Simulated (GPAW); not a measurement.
# Mg2Si (Fm-3m): G0W0 on several meshes in GPAW

How does the mesh move the gap of Mg2Si (Fm-3m)?

Program: GPAW 26.7.0. Level of theory: PBE and many-body steps on it, plane waves. Results are calculated unless marked as measured.

## (1) The starting structure

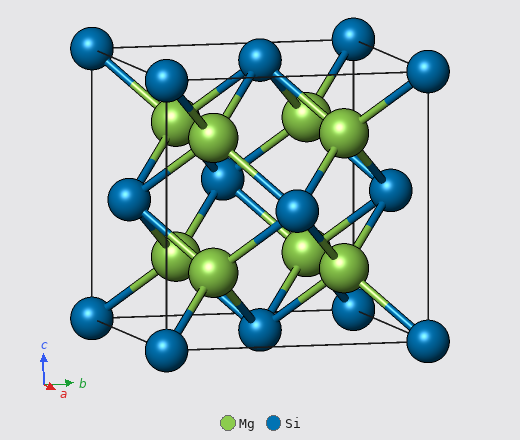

Start, viewed slightly off an axis; magnesium green, silicon blue. This picture shows the conventional cell, with its axes. Some periodic images of atoms are drawn too.

Coordinates:

```cif
data_structure
_symmetry_space_group_name_H-M 'P 1'
_symmetry_Int_Tables_number 1
_cell_length_a 4.4901
_cell_length_b 4.4901
_cell_length_c 4.4901
_cell_angle_alpha 60.000
_cell_angle_beta 60.000
_cell_angle_gamma 60.000
_cell_volume 64.01
loop_
_atom_site_label
_atom_site_type_symbol
_atom_site_fract_x
_atom_site_fract_y
_atom_site_fract_z
_atom_site_occupancy
Mg1 Mg 0.25000 0.25000 0.25000 1
Mg2 Mg 0.75000 0.75000 0.75000 1
Si3 Si 0.00000 0.00000 0.00000 1
```

The cell and positions come from the Crystallography Open Database and are kept as given unless a step says otherwise.

## (2) Empty states on the mesh, 4×4×4 mesh, 765 bands

This step: GPAW 26.7.0; DFT, PBE, plane waves, PAW.

The sums over transitions need many empty states on a uniform mesh; this step solves for them.

Contents of run.py:

```python
import json
import numpy as np
from gpaw.mpi import world
from gpaw import GPAW

calc = GPAW('gs.gpw').fixed_density(kpts={'size': (4, 4, 4), 'gamma': True},
    parallel={'domain': 1, 'band': 1},
    txt='nscf.txt')
calc.diagonalize_full_hamiltonian(nbands=765)
calc.write('full.gpw', mode='all')
res = {}
kpts = calc.get_ibz_k_points()
res['kpts'] = kpts
res['eigenvalues'] = [calc.get_eigenvalues(kpt=k) for k in range(len(kpts))]
res['n_electrons'] = calc.get_number_of_electrons()

if world.rank == 0:
    with open('result.json', 'w') as f:
        json.dump(res, f, default=lambda x: x.tolist())
```

Started as:

```bash
$ mpirun -n 8 gpaw python run.py
```

Numbers of over 12 decimals in the logs are rounded to 6 here.

What it wrote:

```text
Diagonalizing LCAO Hamiltonian
Converting LCAO to pw mode
convergence criteria:
- Maximum integral of absolute [eigenst]ate change: 4e-08 eV^2 / valence electron
maximum number of iterations: 100

SCF iterations
|iter     |     time |      energy | eigst |  dens |
|iter:   1|  |             | +0.91 |       |
|iter:   2|  |             | -1.02 |       |
|iter:   3|  |             | -2.07 |       |
|iter:   4|  |             | -3.40 |       |
|iter:   5|  |             | -4.28 |       |
|iter:   6|  |             | -5.48 |       |
|iter:   7|  |             | -6.32 |       |
|iter:   8|  |             | -7.47c|       |
SCF steps: 8
  __  _  _
 | _ |_)|_||  |
 |__||  | ||/\| - 26.7.0

Input parameters:
  mode=PW(ecut=450.000000),
  convergence={'density': 1e-06, 'bands': -3},
  gpts=array([24, 24, 24]),
  kpts=MonkhorstPack(size=(4, 4, 4), gamma=True),
  maxiter=100,
  nbands=19,
  occupations=Occupations(name='fermi-dirac', width=0.001, fixmagmom=False),
  parallel={'domain': 1, 'band': 1},
  xc=XC(name='PBE')
Matrix size: 1411x1411
# Writing to full.gpw (mode='all')
  [... matrices ...]

timing:  # [seconds]
  Total: 3.644  # ━━━━━━━━━━━━━━━━━━━━━━━━━━━━━━━━━━━━━━━━━━━━━━━━━━━━━━━━━━━
```

The job ended after 9.2 s (8 MPI ranks of Intel Xeon Platinum 8259CL at 2.50GHz (Skylake/Cascade Lake), shared host; peak memory 2.4 GiB; 72 s of CPU time).

Numbers from this step:

```yaml
gap: 0.2040 eV
k_of_the_valence_top: 0, 0, 0
k_of_the_conduction_bottom: 0.5, 0.5, 0
least_direct_gap: 1.883 eV
k_points_computed: 8
lowest_point_of_the_top_converged_band_above_the_valence_top: 289.1698 eV
```

On this mesh the gap is 0.204 eV.

## (3) 4×4×4

G0W0 replaces the xc potential by the self-energy, built once from these orbitals. Only a window of levels is corrected, while the sums run over the empty bands that the input names.

This step: G0W0 on PBE, plane waves, PAW.

Contents of run.py:

```python
import json
import numpy as np
from gpaw.mpi import world
from gpaw.response.g0w0 import G0W0

gw = G0W0('full.gpw',
    filename='gw',
    kpts=[0, 5],
    bands=(10, 14),
    ecut=90,
    nbands=124,
    integrate_gamma='WS',
    ppa=True)
gw.calculate()
res = {mode: {k: v for k, v in r.items() if k != 'sigma_eskwn'}
       for mode, r in gw.all_results.items()}

if world.rank == 0:
    with open('result.json', 'w') as f:
        json.dump(res, f, default=lambda x: x.tolist())
```

Started as:

```bash
$ mpirun -n 8 gpaw python run.py
```

What it wrote:

```text
Using integrator: PointIntegrator
FrequencyGridDescriptor(from 0.000+0.000j to 0.000+27.211j eV, 2 points)
Nonperiodic BCs:  [False False False]
Using integrator: PointIntegrator
FrequencyGridDescriptor(from 0.000+0.000j to 0.000+27.211j eV, 2 points)
Nonperiodic BCs:  [False False False]
  ___  _ _ _
 |   || | | |
 | | || | | |
 |__ ||_____|
 |___|

BZ k-points: Symmetries present (total): 48

  [... matrices ...]
64 k-points: 4 x 4 x 4 Monkhorst-Pack grid + [1/8,1/8,1/8]
8 k-points in the irreducible part of the Brillouin zone
       k-points in crystal coordinates                weights
   0:     0.00000000    0.00000000    0.00000000          1/64
   1:     0.25000000    0.25000000    0.00000000          6/64
   2:     0.25000000    0.25000000    0.25000000          8/64
   3:     0.50000000    0.25000000   -0.25000000          6/64
   4:     0.50000000    0.25000000    0.25000000         12/64
   5:     0.50000000    0.50000000    0.00000000          3/64
   6:     0.50000000    0.50000000    0.25000000         24/64
   7:     0.50000000    0.50000000    0.50000000          4/64

Distributing spins, k-points and bands (1 x 2 x 4) over 8 processes
Number of blocks: 1

Quasi particle states:
k-points (IBZ indices): [0, 5]
Band range: (10, 14)
  [... matrices ...]
Computational parameters:
Plane wave cut-off: 90 eV
Number of bands: 124
Coulomb cutoff: None
Broadening: 0.1 eV

fxc modes: GW
Kernel: RPA
Using Godby-Needs plasmon-pole approximation:
  Fitting energy: i*E0, E0 = 1.000 Hartree
Summing all q:

Calculating screened Coulomb potential
No Coulomb truncation
FrequencyGridDescriptor(from 0.000+0.000j to 0.000+27.211j eV, 2 points)
Removing empty qpoint cache files...

Calculating chi0 body with:
    Ground state adapter containing:
    Number of spins: 1
    Number of kpoints: 64
    Number of irreducible kpoints: 8
    Number of completely occupied states: 12
    Number of partially occupied states: 12
    Occupied states memory: 2.53125 M / cpu

    Linear response parametrization:
    q_c: [0.0, 0.0, 0.0]
    Number of frequency points: 2
    Planewave cutoff: 90.0
    Number of bands: 124
    Number of planewaves: 137
    Broadening (eta): 1e-06
    comm.size: 8
    kncomm.size: 8
    blockcomm.size: 1

    Memory estimate of potentially large arrays:
        chi0_wGG: 0.572784 M / cpu
Integrating chi0 body.

Symmetries of q_c:
    Direct symmetries (Uq -> q): 48
    Indirect symmetries (TUq -> q): 0
In total 48 allowed symmetries.

  [... matrices ...]
8 groups of equivalent kpoints. 87.5% reduction.

Integral kind: response function
Integrating chi0 head and wings.

Symmetries of q_c:
    Direct symmetries (Uq -> q): 48
    Indirect symmetries (TUq -> q): 0
In total 48 allowed symmetries.

  [... matrices ...]
8 groups of equivalent kpoints. 87.5% reduction.

Integral kind: response function wings

Calculating chi0 body with:
    Ground state adapter containing:
    Number of spins: 1
    Number of kpoints: 64
    Number of irreducible kpoints: 8
    Number of completely occupied states: 12
    Number of partially occupied states: 12
    Occupied states memory: 2.53125 M / cpu

    Linear response parametrization:
[... the further q-points ...]

Results:
f:      Occupation numbers
eps:     KS-eigenvalues [eV]
vxc:     KS vxc [eV]
exx:     Exact exchange [eV]
sigma:   Self-energies [eV]
dsigma:  Self-energy derivatives
Z:       Renormalization factors
qp:      QP-energies [eV]

k-point 0 (0): (0.000, 0.000, 0.000)                GW
band       f     eps     vxc     exx   sigma  dsigma       Z      qp
                                                                   GW
  10   1.000   4.109 -11.334 -12.532   0.606  -0.321   0.757   3.661
  11   1.000   4.109 -11.334 -12.532   0.606  -0.321   0.757   3.661
  12   0.000   5.991 -11.117  -7.024  -4.009  -0.277   0.783   6.057
  13   0.000   6.677  -9.855  -5.880  -3.905  -0.302   0.768   6.731

k-point 1 (5): (0.500, 0.500, 0.000)                GW
band       f     eps     vxc     exx   sigma  dsigma       Z      qp
                                                                   GW
  10   1.000   2.166 -10.687 -12.832   1.410  -0.341   0.746   1.619
  11   1.000   2.166 -10.687 -12.832   1.410  -0.341   0.746   1.619
  12   0.000   4.313  -8.128  -4.841  -3.438  -0.284   0.779   4.196
  13   0.000   4.524  -9.799  -6.324  -3.425  -0.295   0.772   4.562
```

The job ended after 33 s (8 MPI ranks; peak memory 2.5 GiB).

This step gave:

| Item | Value |
| --- | --- |
| G0W0 gap on the points computed | 0.5350 eV |
| least direct G0W0 gap on the computed points | 2.397 eV |
| Z at the valence top | 0.7570 |
| Z at the conduction bottom | 0.7788 |
| starting gap on the mesh | 0.2040 eV |
| k of the valence top | 0, 0, 0 |
| k of the conduction bottom | 0.5, 0.5, 0 |

The gap on the mesh goes from 0.20 eV to 0.54 eV, a correction of +0.33 eV.

## (4) Empty states on the mesh, 6×6×6 mesh, 134 bands

This step: DFT, PBE, plane waves, PAW.

Contents of run.py:

```python
import json
import numpy as np
from gpaw.mpi import world
from gpaw import GPAW

calc = GPAW('gs.gpw').fixed_density(kpts={'size': (6, 6, 6), 'gamma': True},
    parallel={'domain': 1, 'band': 1},
    txt='nscf.txt')
calc.diagonalize_full_hamiltonian(nbands=134)
calc.write('full.gpw', mode='all')
res = {}
kpts = calc.get_ibz_k_points()
res['kpts'] = kpts
res['eigenvalues'] = [calc.get_eigenvalues(kpt=k) for k in range(len(kpts))]
res['n_electrons'] = calc.get_number_of_electrons()

if world.rank == 0:
    with open('result.json', 'w') as f:
        json.dump(res, f, default=lambda x: x.tolist())
```

Started as:

```bash
$ mpirun -n 8 gpaw python run.py
```

What it wrote:

```text
Diagonalizing LCAO Hamiltonian
Converting LCAO to pw mode
convergence criteria:
- Maximum integral of absolute [eigenst]ate change: 4e-08 eV^2 / valence electron
maximum number of iterations: 100

SCF iterations
|iter     |     time |      energy | eigst |  dens |
|iter:   1|  |             | +0.93 |       |
|iter:   2|  |             | -1.02 |       |
|iter:   3|  |             | -1.94 |       |
[...]
|iter:   7|  |             | -5.65 |       |
|iter:   8|  |             | -6.96 |       |
|iter:   9|  |             | -7.61c|       |
SCF steps: 9
  __  _  _
 | _ |_)|_||  |
 |__||  | ||/\| - 26.7.0

Input parameters:
  mode=PW(ecut=450.000000),
  convergence={'density': 1e-06, 'bands': -3},
  gpts=array([24, 24, 24]),
  kpts=MonkhorstPack(size=(6, 6, 6), gamma=True),
  maxiter=100,
  nbands=19,
  occupations=Occupations(name='fermi-dirac', width=0.001, fixmagmom=False),
  parallel={'domain': 1, 'band': 1},
  xc=XC(name='PBE')
Matrix size: 1411x1411
# Writing to full.gpw (mode='all')
  [... matrices ...]

timing:  # [seconds]
  Total: 5.500  # ━━━━━━━━━━━━━━━━━━━━━━━━━━━━━━━━━━━━━━━━━━━━━━━━━━━━━━━━━━━
```

The job ended after 12 s (8 MPI ranks; peak memory 2.5 GiB; 93 s of CPU time).

This step gave:

| Property | Result |
| --- | --- |
| gap | 0.2040 eV |
| k of the valence top | 0, 0, 0 |
| k of the conduction bottom | 0.5, 0.5, 0 |
| least direct gap | 1.883 eV |
| k points computed | 16 |
| lowest point of the top converged band, above the valence top | 78.5296 eV |

On this mesh the gap is 0.204 eV.

## (5) 6×6×6

This step: G0W0 on PBE, plane waves, PAW.

Contents of run.py:

```python
import json
import numpy as np
from gpaw.mpi import world
from gpaw.response.g0w0 import G0W0

gw = G0W0('full.gpw',
    filename='gw',
    kpts=[0, 12],
    bands=(10, 14),
    ecut=90,
    nbands=124,
    integrate_gamma='WS',
    ppa=True)
gw.calculate()
res = {mode: {k: v for k, v in r.items() if k != 'sigma_eskwn'}
       for mode, r in gw.all_results.items()}

if world.rank == 0:
    with open('result.json', 'w') as f:
        json.dump(res, f, default=lambda x: x.tolist())
```

Started as:

```bash
$ mpirun -n 8 gpaw python run.py
```

What it wrote:

```text
Using integrator: PointIntegrator
FrequencyGridDescriptor(from 0.000+0.000j to 0.000+27.211j eV, 2 points)
Nonperiodic BCs:  [False False False]
Using integrator: PointIntegrator
FrequencyGridDescriptor(from 0.000+0.000j to 0.000+27.211j eV, 2 points)
Nonperiodic BCs:  [False False False]
  ___  _ _ _
 |   || | | |
 | | || | | |
 |__ ||_____|
 |___|

BZ k-points: Symmetries present (total): 48

  [... matrices ...]
216 k-points: 6 x 6 x 6 Monkhorst-Pack grid + [1/12,1/12,1/12]
16 k-points in the irreducible part of the Brillouin zone
       k-points in crystal coordinates                weights
   0:     0.00000000    0.00000000    0.00000000          1/216
   1:     0.16666667    0.16666667    0.00000000          6/216
   2:     0.16666667    0.16666667    0.16666667          8/216
[...]
9:     0.50000000    0.33333333   -0.16666667         12/216
          ...
  15:     0.50000000    0.50000000    0.50000000          4/216

Distributing spins, k-points and bands (1 x 2 x 4) over 8 processes
Number of blocks: 1

Quasi particle states:
k-points (IBZ indices): [0, 12]
Band range: (10, 14)
  [... matrices ...]
Computational parameters:
Plane wave cut-off: 90 eV
Number of bands: 124
Coulomb cutoff: None
Broadening: 0.1 eV

fxc modes: GW
Kernel: RPA
Using Godby-Needs plasmon-pole approximation:
  Fitting energy: i*E0, E0 = 1.000 Hartree
Summing all q:

Calculating screened Coulomb potential
No Coulomb truncation
FrequencyGridDescriptor(from 0.000+0.000j to 0.000+27.211j eV, 2 points)
Removing empty qpoint cache files...

Calculating chi0 body with:
    Ground state adapter containing:
    Number of spins: 1
    Number of kpoints: 216
    Number of irreducible kpoints: 16
    Number of completely occupied states: 12
[...]
Number of frequency points: 2
    Planewave cutoff: 90.0
    Number of bands: 124
    Number of planewaves: 137
    Broadening (eta): 1e-06
    comm.size: 8
    kncomm.size: 8
    blockcomm.size: 1

    Memory estimate of potentially large arrays:
        chi0_wGG: 0.572784 M / cpu
Integrating chi0 body.

Symmetries of q_c:
    Direct symmetries (Uq -> q): 48
    Indirect symmetries (TUq -> q): 0
In total 48 allowed symmetries.

  [... matrices ...]
16 groups of equivalent kpoints. 92.592593% reduction.

Integral kind: response function
Integrating chi0 head and wings.

Symmetries of q_c:
    Direct symmetries (Uq -> q): 48
    Indirect symmetries (TUq -> q): 0
In total 48 allowed symmetries.

  [... matrices ...]
16 groups of equivalent kpoints. 92.592593% reduction.

Integral kind: response function wings

Calculating chi0 body with:
    Ground state adapter containing:
    Number of spins: 1
    Number of kpoints: 216
    Number of irreducible kpoints: 16
    Number of completely occupied states: 12
    Number of partially occupied states: 12
[... the further q-points ...]

Results:
f:      Occupation numbers
eps:     KS-eigenvalues [eV]
vxc:     KS vxc [eV]
exx:     Exact exchange [eV]
sigma:   Self-energies [eV]
dsigma:  Self-energy derivatives
Z:       Renormalization factors
qp:      QP-energies [eV]

k-point 0 (0): (0.000, 0.000, 0.000)                GW
band       f     eps     vxc     exx   sigma  dsigma       Z      qp
                                                                   GW
  10   1.000   4.109 -11.334 -12.310   0.432  -0.327   0.754   3.698
  11   1.000   4.109 -11.334 -12.310   0.432  -0.327   0.754   3.698
  12   0.000   5.991 -11.117  -7.223  -3.840  -0.308   0.764   6.032
[...]
k-point 1 (12): (0.500, 0.500, 0.000)                GW
band       f     eps     vxc     exx   sigma  dsigma       Z      qp
                                                                   GW
[...]
12   0.000   4.313  -8.128  -4.989  -3.325  -0.290   0.775   4.169
  13   0.000   4.524  -9.799  -6.480  -3.300  -0.300   0.769   4.538
```

Run time: 2.1 min. Hardware: 8 MPI ranks; peak memory 2.6 GiB; 17 min of CPU time.

Numbers from this step:

```yaml
g0w0_gap_on_the_points_computed: 0.4708 eV
least_direct_g0w0_gap_on_the_computed_points: 2.334 eV
z_at_the_valence_top: 0.7538
z_at_the_conduction_bottom: 0.7753
starting_gap_on_the_mesh: 0.2040 eV
k_of_the_valence_top: 0, 0, 0
k_of_the_conduction_bottom: 0.5, 0.5, 0
```

Against G0W0 in GPAW (4×4×4 mesh, 124 bands, screening to 90 eV, Godby-Needs plasmon pole), the gap moves by −0.064 eV.

## (6) The runs together

Times are wall times on 8 MPI ranks of Intel Xeon Platinum 8259CL at 2.50GHz (Skylake/Cascade Lake), shared host, good to a factor of about two.

```tsv
run	mesh	bands	screening cutoff (eV)	DFT gap (eV)	gap on the mesh (eV)	direct (eV)	time
4×4×4	4×4×4	124	90	0.204	0.535	2.397	33 s
6×6×6	6×6×6	124	90	0.204	0.471	2.334	2.1 min
```

## (7) What came out

| Quantity | Value |
| --- | --- |
| 4×4×4 | 0.535 eV |
| 6×6×6 | 0.471 eV |
| known limits | not at the basis limit; coarse k mesh |

**Reading.** 6×6×6: −0.064 eV against 4×4×4. Bands and cutoff are finite, so the gap is not at the basis limit. The miss can reach some tenths of an eV and take either sign; the mesh is an error of its own. These stock PAW sets were not made for GW. In the G0W0 runs levels were corrected at 2 k points alone, so a gap called «on the mesh» is the least over those, and an edge elsewhere would be missed. The 4×4×4 mesh is coarse for this cell, which bears on the long-range parts of exchange and screening.

[Paths, hosts, dates, memory and timing lines, banners, echoed tables and standing remarks are left out of the program output.]

[Logs are printed without paths, hosts, clocks, repeated set-up lines and the standing remarks that a program may print on its own settings, such as how far it seeks lower states.]

[Runs of the session that timed out or met a known fault of the program may be left out.]

[Hosts, paths, dates, database ids (printed as entryN), source tags and the programs' standing remarks are cut or masked in the printed files.]
